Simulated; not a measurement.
# How the lattice of Mg takes up heat

Magnesium (Mg) in the hexagonal space group P6₃/mmc; a = 3.179 Å and c = 5.140 Å. The phonons behind the curve were computed with PBEsol by density-functional perturbation theory on 3 × 3 × 2 wavevectors (a plane-wave cutoff of 420 eV and 18 × 18 × 10 k-points), at the computed lattice constants.

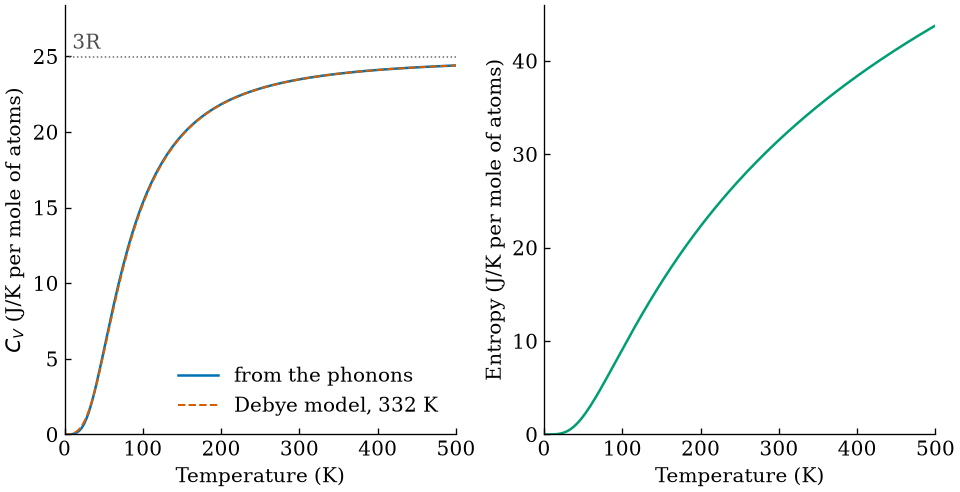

At 300 K the heat capacity is 23.5 J/K per mole of atoms, 94 % of the classical 3R = 24.9. It passes half of the classical value at 82 K. The highest phonon frequency is 255 cm⁻¹, which corresponds to 366 K: far below that temperature the stiffest modes are hardly excited. The dashed line is a Debye model with 332 K, taken from the second moment of the spectrum. It departs most near 62 K, where it is 0.2 J/K lower than the sum over the computed modes. The vibrational entropy at 300 K is 31.5 J/K per mole of atoms. The calculation is harmonic and at constant volume, so a measured heat capacity at constant pressure lies somewhat higher at high temperature.

The run (DFPT phonons, PBEsol, Mg, 2 atoms, k-mesh 18×18×10, cutoff 420 eV, q-mesh 3×3×2) took 64 s on 8 threads of Arm Neoverse V1, shared host.
